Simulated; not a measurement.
Single-point calculation of TlCl

The run: single-point calculation of TlCl (P4/mmm, 2 atoms in the cell). Method and program: DFT PBE+D3(BJ), scalar-relativistic, plane waves, PAW, no spin polarisation.

The structure derives from an entry of the Crystallography Open Database. Figures and captions count atoms from 1; the log counts them from 0 in places.

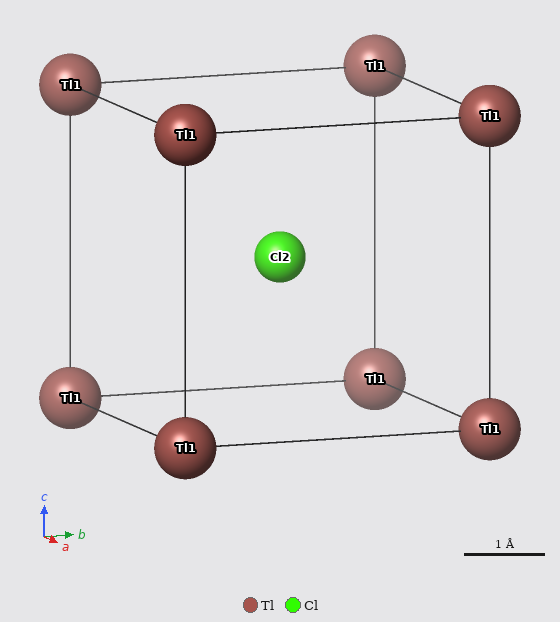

*The structure as given in the input (ball-and-stick view of the cell of the calculation, seen slightly off an axis; atoms are numbered from 1 in the order of the input).*

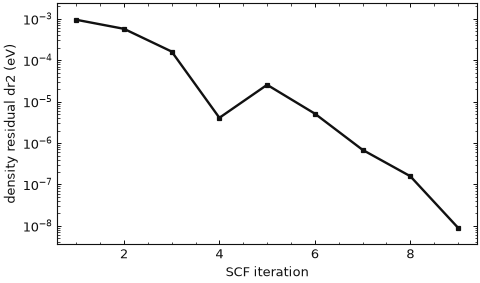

*Convergence of the self-consistent field: density residual dr2 against the SCF iteration.*

The residual comes down, with one marked jump up, by a factor of about 6, at step 5.

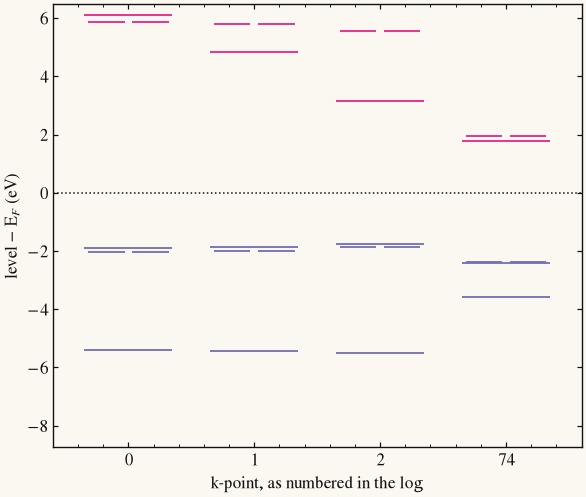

*Kohn–Sham levels near the Fermi level (dotted) at the few k-points that the log prints; levels within 0.02 eV of each other stand side by side.*

Among these points the highest filled and lowest empty levels are 3.51 eV apart; the gap on the full mesh, 2.34 eV, has an edge at a point that isn't printed.

The input that produced these results follows, with the program's output.

## The input
```yaml
crystal:
  lattice:
    - [4.1012858064, 0.0, 0.0]
    - [0.0, 4.1012858064, 0.0]
    - [0.0, 0.0, 4.0036752042]
  atoms:
    - { symbol: Tl, position: [0.0, 0.0, 0.0] }
    - { symbol: Cl, position: [0.5, 0.5, 0.5] }
basis:
  ecutwfc: 420
kpoints:
  mp_grid: { grid: [8, 8, 8] }
hamiltonian:
  xc: pbe
  dispersion: d3bj
scf:
  occupations: { method: gaussian, width: 0.05 }
output:
  forces: true
  stress: true
  eigenvalues: true
```

Launch command:
```bash
dft run input.yaml --threads 1 --pin off --max-ram 2048MiB --backend cpu --events-out ev --progress --plain --runs-dir out
```

## The program's output
```
Engine: dft, x86_64-unknown-linux-gnu
Pseudopotentials: kind: paw
Pseudopotential: Tl, paw, valence charge 13, recommended cutoff 420 eV (normal), Tl.paw
Pseudopotential: Cl, paw, valence charge 7, recommended cutoff 420 eV (normal), Cl.paw
Functional definition: PBE
  parameter kappa = 0.804
  parameter beta = 0.06672455060314922
  exchange = pbe_x(kappa = kappa, mu = beta*pi^2/3)
  correlation = pbe_c(beta = beta)
Crystal: 2 atoms, lattice volume = 67.344 Å³
Basis set: ecut = 420 eV, 1341 PW (Γ), exchange–correlation on 60×60×54 points (8 copies of the dense FFT grid, shifted against one another)
Bands: 14, of which v1, the nominal top of the filled ones, is band 10 counted from 1 (9 counted from 0)
Symmetry: 16 space group operations
Space group: P4/mmm (ITA 123), of the structure as read, at distance tolerance 4.1e-5 Å
k-points: 75 of 512
Non-local potential: Tl, projectors of the file, l = 0: 2, l = 1: 2, l = 2: 2, l = 3: 1
Non-local potential: Cl, projectors of the file, l = 0: 2, l = 1: 2, l = 2: 2
PAW form: soft (Blöchl's): semilocal exchange-correlation on the pseudo side does not see the compensation charge
PAW one-centre angular grid: Tl, 590 points (default); XC on 64 Gauss nodes
PAW one-centre angular grid: Cl, 110 points (default); XC on 64 Gauss nodes
Initial density: superposition of atomic densities (neutral atoms: chi_scale 0, normalization atom), corrected by the library's trained network
Initial wavefunctions: pseudopotential atomic-orbital guess
Functional: x = pbe(κ = 0.804, μ = 0.2195149727645171), c = pbe(β = 0.06672455060314922)
SCF iter   1: F=—  HF=-12526.125080 eV  |F-HF|=—  |Δ(HF+E_count)|=         —  Δρ=7.93e-4  dr2=9.50e-4  ethr=1.77e-3  ⟨swp⟩=6.1  Hψ=5753  notcnv=0
preconditioner: auto → Resta (q_TF=auto, 2.229 Å⁻¹)  ε∞=3.4  [insulator: Δε(μ)=2.339 eV  Ē_g=12.964 eV  σ=0.050 eV  W_gap=1.00  n_scr=18 (ndim 8)  ℏωp=20.2 eV  f_vac=0.000  D(μ)=0.00/eV (n_scr^D=0)  ε∞_Penn≈3.4]
SCF iter   2: F=—  HF=-12526.124435 eV  |F-HF|=—  |Δ(HF+E_count)|=   6.45e-4  Δρ=7.47e-4  dr2=5.74e-4  ethr=4.75e-6  ⟨swp⟩=2.5  Hψ=2484  notcnv=0
SCF iter   3: F=—  HF=-12526.124322 eV  |F-HF|=—  |Δ(HF+E_count)|=   1.12e-4  Δρ=4.03e-4  dr2=1.62e-4  ethr=2.87e-6  ⟨swp⟩=1.0  Hψ=1050  notcnv=0
SCF iter   4: F=—  HF=-12526.124291 eV  |F-HF|=—  |Δ(HF+E_count)|=   3.18e-5  Δρ=7.68e-5  dr2=4.07e-6  ethr=8.08e-7  ⟨swp⟩=2.0  Hψ=1719  notcnv=0
SCF iter   5: F=—  HF=-12526.124304 eV  |F-HF|=—  |Δ(HF+E_count)|=   1.33e-5  Δρ=1.41e-4  dr2=2.55e-5  ethr=2.03e-8  ⟨swp⟩=2.0  Hψ=1800  notcnv=0
SCF iter   6: F=—  HF=-12526.124298 eV  |F-HF|=—  |Δ(HF+E_count)|=   6.24e-6  Δρ=6.13e-5  dr2=5.13e-6  ethr=2.03e-8  ⟨swp⟩=2.0  Hψ=1800  notcnv=0
SCF iter   7: F=—  HF=-12526.124296 eV  |F-HF|=—  |Δ(HF+E_count)|=   1.32e-6  Δρ=2.20e-5  dr2=6.85e-7  ethr=2.03e-8  ⟨swp⟩=2.0  Hψ=1207  notcnv=0
SCF iter   8: F=—  HF=-12526.124296 eV  |F-HF|=—  |Δ(HF+E_count)|=   1.54e-7  Δρ=1.07e-5  dr2=1.58e-7  ethr=3.43e-9  ⟨swp⟩=1.1  Hψ=1057  notcnv=0
SCF iter   9: F=-12526.124296 eV  HF=-12526.124296 eV  |F-HF|=7.26e-9  |Δ(HF+E_count)|=   4.28e-8  Δρ=2.61e-6  dr2=9.00e-9  ethr=5.00e-10  ⟨swp⟩=4.0  Hψ=3149  notcnv=0
WARN: dispersion: an atom stands within reach of a switch of its C6 between two reference coordination numbers of its element: through that C6 alone, e_disp changes by 0.025 eV or more while the distances to its neighbours run over a stretch of 0.05 Å that contains this geometry (sites counted from 0 in the run's list of atoms or, in a supercell that it derives, in that cell's: here a list of 2) — site 0 (Tl): coordination number 1.398 (about 1.17 to 1.63 with every neighbour 0.05 Å farther or nearer), switch near 1.428 between the references 0.927 (weight 0.56) and 1.930 (weight 0.44), e_disp changing by some 0.07 eV. This is how the published method behaves, and the energy and the forces stay consistent. Where you compare this geometry's total energy with another's, compare their components.e_disp too, and, where the geometries are yours to choose, keep both on one side of the switch, which a site's coordination number tells: a relaxation that ends in reach of it can search the other side under relax.adjacent_minimum: search, except where no move that the cell, the constraints and the symmetry allow carries the atom there
SCF 1 converged in 9 iterations: F = -12526.124296 eV  dr2 = 9.00e-9
  greatest PAW one-centre occupation: 0.967 electrons in one spin orbital (limit 2), on the Tl atom at site 0 (counted from 0), in its partial waves of l = 2
SCF converged after 9 iterations
Free energy (F): -12526.124296 eV
Harris-Foulkes:  -12526.124296 eV  (|F-HF|=7.26e-9)
Internal energy: -12526.124296 eV  (E = F + TS)
E sigma→0 (E₀):  -12526.124296 eV
Fermi energy:    4.218931 eV
--- Per-component energies (eV) ---
  E_band       = -73.973045
  E_kinetic    = 490.326171
  E_local      = -1320.066699  (includes V_loc(G=0)·N_el)
  E_nonlocal   = 346.298422
  E_hartree    = 469.070907
  E_xc         = -337.376155
  E_vxc        = -262.946460  (∫ρ·V_xc dr)
  E_paw        = -10820.979876  (= ΣΔE_a)
  E_vpaw       = -265.725665  (= ΣTr[D̂ρ^β])
  E_aug_tail   = 0.000123  (compensation charges beyond the density's cutoff)
  E_ewald      = -1352.822761
  E_disp       = -0.574429  (pairwise vdW)
  E_smearing   = -0.000000  (= −TS)
  E_closure    = -0.000000  (closes the sum)
  Σ components = -12526.124296   (vs F -12526.124296, Δ=0.00e0)
--- Forces (eV/Å), atoms counted from 1 ---
  atom   1  Tl     0.00000000     0.00000000     0.00000000
  atom   2  Cl     0.00000000    -0.00000000     0.00000000
  max |Σ_I F_I| component: 5.55e-30 eV/Å
--- Stress (GPa, compression-positive) ---
        0.729298       0.000000       0.000000
        0.000000       0.729298       0.000000
        0.000000       0.000000       1.722047
  P = ⅓ Tr σ = 1.0602 GPa (10.602 kbar)
--- Band table (eV; the first three rows and the last of 75) ---
  k-point 0: bands = ["-9.7993", "-6.6993", "-6.6750", "-6.5410", "-6.5410", "-6.5378", "-1.1714", "2.1885", "2.1885", "2.3168", "10.0947", "10.0947", "10.3346", "11.0865"]
  k-point 1: bands = ["-9.7780", "-6.6808", "-6.6739", "-6.5481", "-6.5481", "-6.5372", "-1.2051", "2.2319", "2.2319", "2.3396", "9.0504", "10.0035", "10.0035", "11.1940"]
  k-point 2: bands = ["-9.7258", "-6.6711", "-6.6367", "-6.5651", "-6.5651", "-6.5356", "-1.2960", "2.3403", "2.3403", "2.4740", "7.3654", "9.7679", "9.7679", "11.5073"]
  k-point 74: bands = ["-9.4863", "-6.6351", "-6.6351", "-6.6207", "-6.5067", "-6.5053", "0.6362", "1.7922", "1.8277", "1.8277", "5.9856", "6.1636", "6.1636", "14.8412"]
```

## Key numbers

- outcome: converged
- space group (tolerance 0.01 Å): P4/mmm (123)
- electrons treated: 20
- free energy: −12526.1243 eV
- Fermi energy: 4.219 eV
- gap on the k-point mesh: 2.34 eV
- pressure: 1.06 GPa
- largest force (length of the vector): under 0.001 eV/Å
- hardware: 1 thread of AMD EPYC (Zen 5), 64 GiB of memory available, shared host
- wall time: 1.3 s
- peak memory: 0.39 GiB

Spin–orbit coupling is left out, which matters for Tl.
